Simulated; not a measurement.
**Tl₄Sn₄H: geometry relaxation (part 1 of 2)**

Tl₄Sn₄H (9 atoms in the cell), computed with DFT PBE, scalar-relativistic, plane waves, PAW, no spin polarisation.

The structure derives from an entry of the Crystallography Open Database. It belongs to a series of runs on one base structure; here: 1 H put on empty site 1 of 4 host cells, relaxed.

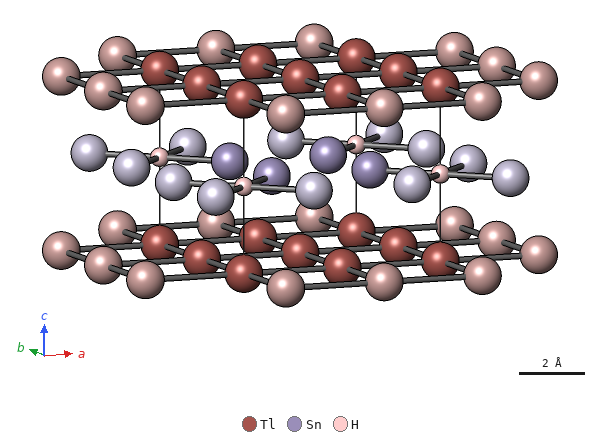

Figure 1. The input geometry (ball-and-stick view of the cell of the calculation, seen slightly off an axis; neighbours outside the cell are drawn fainter).

Input file:
```yaml
crystal:
  lattice:
    - [6.5980015384, 0.0, 0.0]
    - [0.0, 6.5980015384, 0.0]
    - [0.0, 0.0, 5.4345693215]
  atoms:
    - { symbol: Tl, position: [0.5, 0.0, 0.0] }
    - { symbol: Tl, position: [0.5, 0.5, 0.0] }
    - { symbol: Tl, position: [0.0, 0.0, 0.0] }
    - { symbol: Tl, position: [0.0, 0.5, 0.0] }
    - { symbol: Sn, position: [0.25, 0.25, 0.5] }
    - { symbol: Sn, position: [0.25, 0.75, 0.5] }
    - { symbol: Sn, position: [0.75, 0.25, 0.5] }
    - { symbol: Sn, position: [0.75, 0.75, 0.5] }
    - { symbol: H, position: [0.0, 0.0, 0.5] }
basis:
  ecutwfc: 420
kpoints:
  mp_grid: { grid: [4, 4, 4] }
hamiltonian:
  xc: pbe
scf:
  occupations: { method: gaussian, width: 0.1 }
output:
  forces: true
  stress: true
  eigenvalues: true
relax:
  adjacent_minimum: "off"
  f_tol: 0.0325
  max_steps: 70
  cell: { stress_tol: 0.24 }
```

Launch command:
```bash
dft run input.yaml --threads 2 --pin off --max-ram 5120MiB --backend cpu --events-out ev --progress --plain --runs-dir out
```

What the program printed:
```
Engine: dft, x86_64-unknown-linux-gnu
Pseudopotentials: kind: paw
Pseudopotential: Tl, paw, valence charge 13, recommended cutoff 420 eV (normal), Tl.paw
Pseudopotential: Sn, paw, valence charge 14, recommended cutoff 420 eV (normal), Sn.paw
Pseudopotential: H, paw, valence charge 1, recommended cutoff 420 eV (normal), H.paw
Functional definition: PBE
  parameter kappa = 0.804
  parameter beta = 0.06672455060314922
  exchange = pbe_x(kappa = kappa, mu = beta*pi^2/3)
  correlation = pbe_c(beta = beta)
Crystal: 9 atoms, lattice volume = 236.586 Å³
Basis set: ecut = 420 eV, 4579 PW (Γ), exchange–correlation on 90×90×80 points (8 copies of the dense FFT grid, shifted against one another)
Bands: 66, of which v1, the nominal top of the filled ones, is band 55 counted from 1 (54 counted from 0)
Symmetry: 16 space group operations
Space group: P4/mmm (ITA 123), of the structure as read, at distance tolerance 6.2e-5 Å
k-points: 18 of 64
Non-local potential: Tl, projectors of the file, l = 0: 2, l = 1: 2, l = 2: 2, l = 3: 1
Non-local potential: Sn, projectors of the file, l = 0: 2, l = 1: 2, l = 2: 2, l = 3: 2
Non-local potential: H, projectors of the file, l = 0: 2, l = 1: 1
PAW form: soft (Blöchl's): semilocal exchange-correlation on the pseudo side does not see the compensation charge
PAW one-centre angular grid: Tl, 590 points (default); XC on 64 Gauss nodes
PAW one-centre angular grid: Sn, 590 points (default); XC on 64 Gauss nodes
PAW one-centre angular grid: H, 110 points (default); XC on 64 Gauss nodes
Initial density: superposition of atomic densities (neutral atoms: chi_scale 0, normalization atom), corrected by the library's trained network
Initial wavefunctions: pseudopotential atomic-orbital guess
Functional: x = pbe(κ = 0.804, μ = 0.2195149727645171), c = pbe(β = 0.06672455060314922)
SCF iter   1: F=—  HF=-69888.024805 eV  |F-HF|=—  |Δ(HF+E_count)|=         —  Δρ=1.42e-3  dr2=1.61e-2  ethr=1.77e-3  ⟨swp⟩=6.9  Hψ=4864  notcnv=0
preconditioner: auto → Kerker (q_TF=auto, 2.398 Å⁻¹)  [metal: Δε(μ)=0.028 eV  Ē_g=15.705 eV  σ=0.100 eV  W_gap=0.16  n_scr=48 (ndim 8)  ℏωp=25.2 eV  f_vac=0.000  D(μ)=3.49/eV (n_scr^D=18)]
SCF iter   2: F=—  HF=-69888.020094 eV  |F-HF|=—  |Δ(HF+E_count)|=   4.71e-3  Δρ=1.01e-3  dr2=7.36e-3  ethr=1.48e-5  ⟨swp⟩=2.6  Hψ=2220  notcnv=0
SCF iter   3: F=—  HF=-69888.018891 eV  |F-HF|=—  |Δ(HF+E_count)|=   1.20e-3  Δρ=4.06e-4  dr2=9.59e-4  ethr=6.75e-6  ⟨swp⟩=2.4  Hψ=1611  notcnv=0
SCF iter   4: F=—  HF=-69888.018600 eV  |F-HF|=—  |Δ(HF+E_count)|=   2.91e-4  Δρ=2.26e-4  dr2=1.33e-4  ethr=8.80e-7  ⟨swp⟩=2.1  Hψ=1388  notcnv=0
SCF iter   5: F=—  HF=-69888.018575 eV  |F-HF|=—  |Δ(HF+E_count)|=   2.50e-5  Δρ=6.74e-5  dr2=1.23e-5  ethr=1.22e-7  ⟨swp⟩=2.0  Hψ=2098  notcnv=0
SCF iter   6: F=—  HF=-69888.018524 eV  |F-HF|=—  |Δ(HF+E_count)|=   5.14e-5  Δρ=1.78e-5  dr2=9.19e-7  ethr=1.13e-8  ⟨swp⟩=2.0  Hψ=2098  notcnv=0
SCF iter   7: F=-69888.018523 eV  HF=-69888.018523 eV  |F-HF|=4.15e-8  |Δ(HF+E_count)|=   6.77e-8  Δρ=4.64e-6  dr2=5.06e-8  ethr=9.17e-11  ⟨swp⟩=8.9  Hψ=6034  notcnv=0
SCF 1 converged in 7 iterations: F = -69888.018523 eV  dr2 = 5.06e-8
  greatest PAW one-centre occupation: 0.991 electrons in one spin orbital (limit 2), on the Sn atom at site 7 (counted from 0), in its partial waves of l = 2
relax step   1: F+E_penalty+E_count = -69888.01852344 eV  Δ(F+E_penalty+E_count) = +0.000e0 eV  max|allowed force component| = 9.721e-2 eV/Å  Δτ_max = 0.0000 Å  P = +0.971 GPa  Ω = 236.586 Å³  (7 SCF iters, dr2 threshold 1.00e-7 eV, accepted)
Crystal: 9 atoms, lattice volume = 244.979 Å³
Basis set: ecut = 420 eV, 4803 PW (Γ), exchange–correlation on 90×90×80 points (8 copies of the dense FFT grid, shifted against one another)
Initial density: handed on by an earlier stage of this run
Initial wavefunctions: those handed on with the density
iter 1 solved again at ethr=5.50e-6 eV; its pass at ethr=3.10e-3 eV (dr2=6.00e-3 eV) is discarded
SCF iter   1: F=—  HF=-69888.060249 eV  |F-HF|=—  |Δ(HF+E_count)|=         —  Δρ=1.43e-3  dr2=7.00e-3  ethr=5.50e-6  ⟨swp⟩=2.7  Hψ=6377  notcnv=0
preconditioner: auto → Kerker (q_TF=auto, 2.384 Å⁻¹)  [metal: Δε(μ)=0.014 eV  Ē_g=15.643 eV  σ=0.100 eV  W_gap=0.08  n_scr=48 (ndim 8)  ℏωp=24.8 eV  f_vac=0.000  D(μ)=4.14/eV (n_scr^D=18)]
SCF iter   2: F=—  HF=-69888.058998 eV  |F-HF|=—  |Δ(HF+E_count)|=   1.25e-3  Δρ=8.58e-4  dr2=2.62e-3  ethr=5.50e-6  ⟨swp⟩=1.4  Hψ=1247  notcnv=0
SCF iter   3: F=—  HF=-69888.058476 eV  |F-HF|=—  |Δ(HF+E_count)|=   5.22e-4  Δρ=1.68e-4  dr2=1.99e-4  ethr=2.40e-6  ⟨swp⟩=2.3  Hψ=2163  notcnv=0
SCF iter   4: F=—  HF=-69888.058414 eV  |F-HF|=—  |Δ(HF+E_count)|=   6.13e-5  Δρ=4.72e-5  dr2=2.29e-5  ethr=1.82e-7  ⟨swp⟩=2.0  Hψ=1277  notcnv=0
SCF iter   5: F=-69888.058411 eV  HF=-69888.058412 eV  |F-HF|=3.58e-7  |Δ(HF+E_count)|=   2.66e-6  Δρ=1.39e-5  dr2=7.47e-7  ethr=8.26e-10  ⟨swp⟩=6.1  Hψ=5860  notcnv=0
SCF 2 converged in 5 iterations: F = -69888.058411 eV  dr2 = 7.47e-7
  greatest PAW one-centre occupation: 0.991 electrons in one spin orbital (limit 2), on the Sn atom at site 6 (counted from 0), in its partial waves of l = 2
relax step   2: F+E_penalty+E_count = -69888.05841135 eV  Δ(F+E_penalty+E_count) = -3.989e-2 eV  max|allowed force component| = 2.951e-2 eV/Å  Δτ_max = 0.0468 Å  P = -0.109 GPa  Ω = 244.979 Å³  energy of the carried Pulay correction = -2.235e-3 eV  (5 SCF iters, dr2 threshold 9.00e-7 eV, accepted)
Crystal: 9 atoms, lattice volume = 245.394 Å³
Basis set: ecut = 420 eV, 4819 PW (Γ), exchange–correlation on 90×90×80 points (8 copies of the dense FFT grid, shifted against one another)
iter 1 solved again at ethr=5.83e-7 eV; its pass at ethr=3.10e-3 eV (dr2=6.35e-4 eV) is discarded
SCF iter   1: F=—  HF=-69888.068498 eV  |F-HF|=—  |Δ(HF+E_count)|=         —  Δρ=4.73e-4  dr2=6.00e-4  ethr=5.83e-7  ⟨swp⟩=2.6  Hψ=6509  notcnv=0
preconditioner: auto → Kerker (q_TF=auto, 2.383 Å⁻¹)  [metal: Δε(μ)=0.067 eV  Ē_g=15.629 eV  σ=0.100 eV  W_gap=0.36  n_scr=48 (ndim 8)  ℏωp=24.7 eV  f_vac=0.000  D(μ)=3.87/eV (n_scr^D=18)]
SCF iter   2: F=—  HF=-69888.068440 eV  |F-HF|=—  |Δ(HF+E_count)|=   5.77e-5  Δρ=2.95e-4  dr2=2.59e-4  ethr=5.50e-7  ⟨swp⟩=1.0  Hψ=1188  notcnv=0
SCF iter   3: F=—  HF=-69888.068364 eV  |F-HF|=—  |Δ(HF+E_count)|=   7.55e-5  Δρ=5.03e-5  dr2=1.67e-5  ethr=2.37e-7  ⟨swp⟩=2.7  Hψ=2164  notcnv=0
SCF iter   4: F=—  HF=-69888.068363 eV  |F-HF|=—  |Δ(HF+E_count)|=   1.65e-6  Δρ=1.31e-5  dr2=1.53e-6  ethr=1.53e-8  ⟨swp⟩=2.0  Hψ=1349  notcnv=0
SCF iter   5: F=-69888.068363 eV  HF=-69888.068363 eV  |F-HF|=3.27e-8  |Δ(HF+E_count)|=   1.86e-7  Δρ=5.59e-6  dr2=1.21e-7  ethr=4.98e-10  ⟨swp⟩=7.0  Hψ=4880  notcnv=0
SCF 3 converged in 5 iterations: F = -69888.068363 eV  dr2 = 1.21e-7
relax step   3: F+E_penalty+E_count = -69888.06836253 eV  Δ(F+E_penalty+E_count) = -9.951e-3 eV  max|allowed force component| = 2.922e-3 eV/Å  Δτ_max = 0.0115 Å  P = -0.065 GPa  Ω = 245.394 Å³  energy of the carried Pulay correction = -2.343e-3 eV  (5 SCF iters, dr2 threshold 5.43e-7 eV, accepted)
Crystal: 9 atoms, lattice volume = 245.478 Å³
Basis set: ecut = 420 eV, 4795 PW (Γ), exchange–correlation on 90×90×80 points (8 copies of the dense FFT grid, shifted against one another)
iter 1 solved again at ethr=5.05e-7 eV; its pass at ethr=3.10e-3 eV (dr2=5.50e-4 eV) is discarded
SCF iter   1: F=—  HF=-69888.070557 eV  |F-HF|=—  |Δ(HF+E_count)|=         —  Δρ=2.81e-4  dr2=5.03e-4  ethr=5.05e-7  ⟨swp⟩=2.6  Hψ=6396  notcnv=0
preconditioner: auto → Kerker (q_TF=auto, 2.383 Å⁻¹)  [metal: Δε(μ)=0.099 eV  Ē_g=15.626 eV  σ=0.100 eV  W_gap=0.43  n_scr=48 (ndim 8)  ℏωp=24.7 eV  f_vac=0.000  D(μ)=3.29/eV (n_scr^D=18)]
SCF iter   2: F=—  HF=-69888.070501 eV  |F-HF|=—  |Δ(HF+E_count)|=   5.61e-5  Δρ=1.89e-4  dr2=2.61e-4  ethr=4.61e-7  ⟨swp⟩=1.0  Hψ=1188  notcnv=0
SCF iter   3: F=—  HF=-69888.070448 eV  |F-HF|=—  |Δ(HF+E_count)|=   5.35e-5  Δρ=3.22e-5  dr2=7.67e-6  ethr=2.40e-7  ⟨swp⟩=2.0  Hψ=1347  notcnv=0
SCF iter   4: F=—  HF=-69888.070400 eV  |F-HF|=—  |Δ(HF+E_count)|=   4.75e-5  Δρ=1.30e-5  dr2=6.41e-7  ethr=7.04e-9  ⟨swp⟩=2.1  Hψ=1445  notcnv=0
SCF iter   5: F=—  HF=-69888.070400 eV  |F-HF|=—  |Δ(HF+E_count)|=   9.84e-8  Δρ=3.88e-6  dr2=5.25e-8  ethr=5.88e-10  ⟨swp⟩=2.0  Hψ=2167  notcnv=0
SCF iter   6: F=—  HF=-69888.070400 eV  |F-HF|=—  |Δ(HF+E_count)|=   1.22e-8  Δρ=1.12e-6  dr2=4.23e-9  ethr=4.81e-11  ⟨swp⟩=2.0  Hψ=2152  notcnv=0
SCF iter   7: F=-69888.070400 eV  HF=-69888.070400 eV  |F-HF|=2.62e-10  |Δ(HF+E_count)|=  6.55e-10  Δρ=3.23e-7  dr2=6.45e-10  ethr=1.90e-12  ⟨swp⟩=5.4  Hψ=4140  notcnv=0
SCF 4 converged in 7 iterations: F = -69888.070400 eV  dr2 = 6.45e-10
relax step   4: F+E_penalty+E_count = -69888.07040030 eV  Δ(F+E_penalty+E_count) = -2.038e-3 eV  max|allowed force component| = 1.104e-4 eV/Å  Δτ_max = 0.0077 Å  P = -0.066 GPa  Ω = 245.478 Å³  energy of the carried Pulay correction = -2.365e-3 eV  (7 SCF iters, accepted)
Initial wavefunctions: pseudopotential atomic-orbital guess (no wavefunctions were taken with the density)
iter 1 solved again at ethr=2.07e-7 eV; its pass at ethr=3.10e-3 eV (dr2=2.26e-4 eV) is discarded
SCF iter   1: F=—  HF=-69888.072833 eV  |F-HF|=—  |Δ(HF+E_count)|=         —  Δρ=7.81e-5  dr2=1.84e-6  ethr=2.07e-7  ⟨swp⟩=3.0  Hψ=7585  notcnv=0
preconditioner: auto → Kerker (q_TF=auto, 2.383 Å⁻¹)  [metal: Δε(μ)=0.095 eV  Ē_g=15.626 eV  σ=0.100 eV  W_gap=0.42  n_scr=48 (ndim 8)  ℏωp=24.7 eV  f_vac=0.000  D(μ)=3.27/eV (n_scr^D=18)]
SCF iter   2: F=—  HF=-69888.072823 eV  |F-HF|=—  |Δ(HF+E_count)|=   1.01e-5  Δρ=3.98e-5  dr2=4.16e-7  ethr=1.69e-9  ⟨swp⟩=2.1  Hψ=2154  notcnv=0
SCF iter   3: F=—  HF=-69888.072835 eV  |F-HF|=—  |Δ(HF+E_count)|=   1.16e-5  Δρ=7.36e-6  dr2=2.11e-8  ethr=3.81e-10  ⟨swp⟩=2.0  Hψ=1801  notcnv=0
SCF iter   4: F=-69888.072835 eV  HF=-69888.072835 eV  |F-HF|=2.76e-10  |Δ(HF+E_count)|=   2.98e-7  Δρ=6.71e-7  dr2=1.02e-9  ethr=1.90e-12  ⟨swp⟩=5.4  Hψ=5449  notcnv=0
SCF 5 converged in 4 iterations: F = -69888.072835 eV  dr2 = 1.02e-9
relax step   5: F+E_penalty+E_count = -69888.07283493 eV  Δ(F+E_penalty+E_count) = -2.435e-3 eV  max|allowed force component| = 2.588e-6 eV/Å  Δτ_max = 0.0000 Å  P = -0.068 GPa  Ω = 245.478 Å³  stress off target by 1.61e-1 GPa  SCF on the basis re-selected at this cell (its energy is not comparable with the rows above)  (4 SCF iters)
```

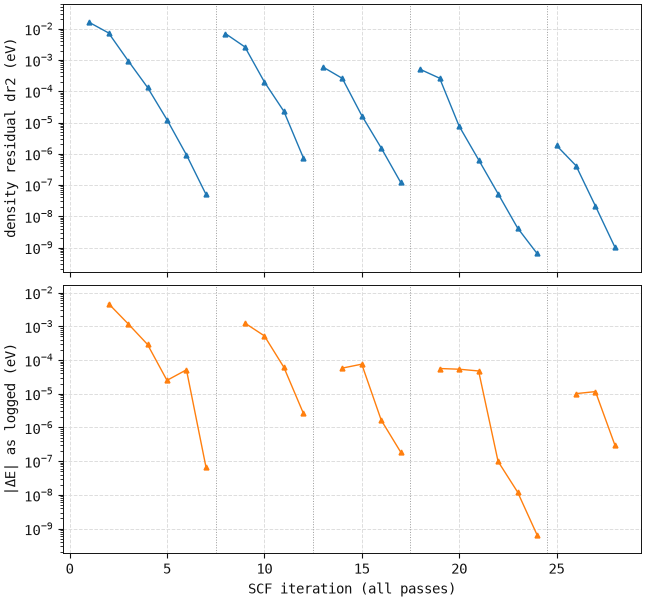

Figure 2. Convergence of the self-consistent field: density residual dr2 and size of the energy change against the SCF iteration. The dotted lines part the SCF passes of the relaxation: geometry steps, rejected trials and re-solves on a re-selected basis. The 5 passes take 4 to 7 iterations each, 28 in all.

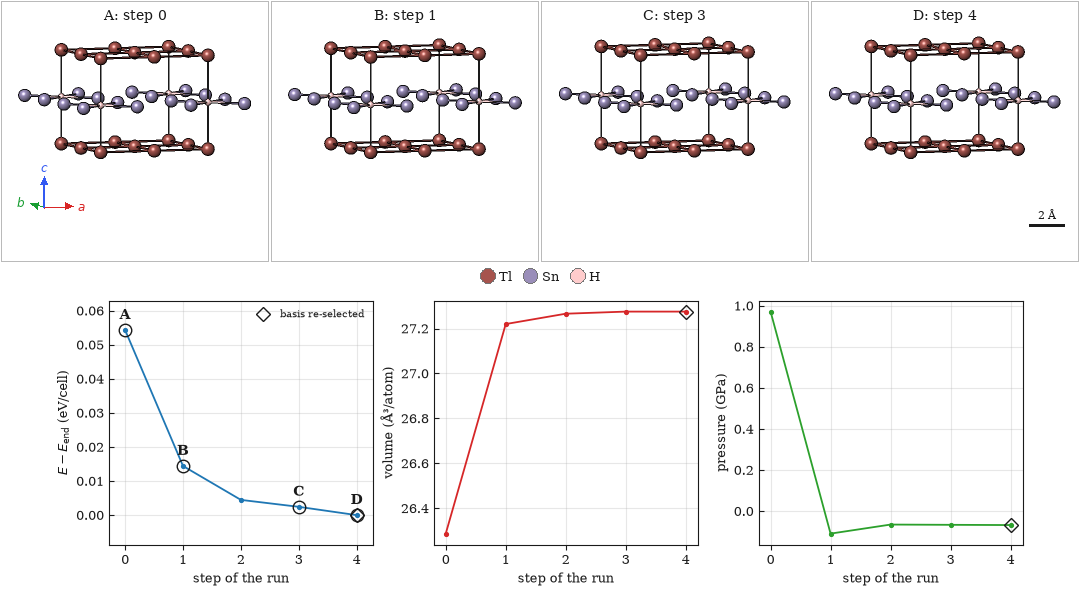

Figure 3. Frames of the relaxation (ball-and-stick view of the cell of the calculation, with bonded neighbours outside it, seen at an oblique angle) above the curves, on which the letters mark them (the first geometry is step 0 here and step 1 in the log).

Time and hardware: the PBE cell relaxation behind this (9 atoms in its input) took 37 s of wall time on 2 threads of Intel Xeon Platinum 8488C (Sapphire Rapids), with a peak memory of 0.71 GiB. The machine was shared, so the time is rough. The program was a development build.
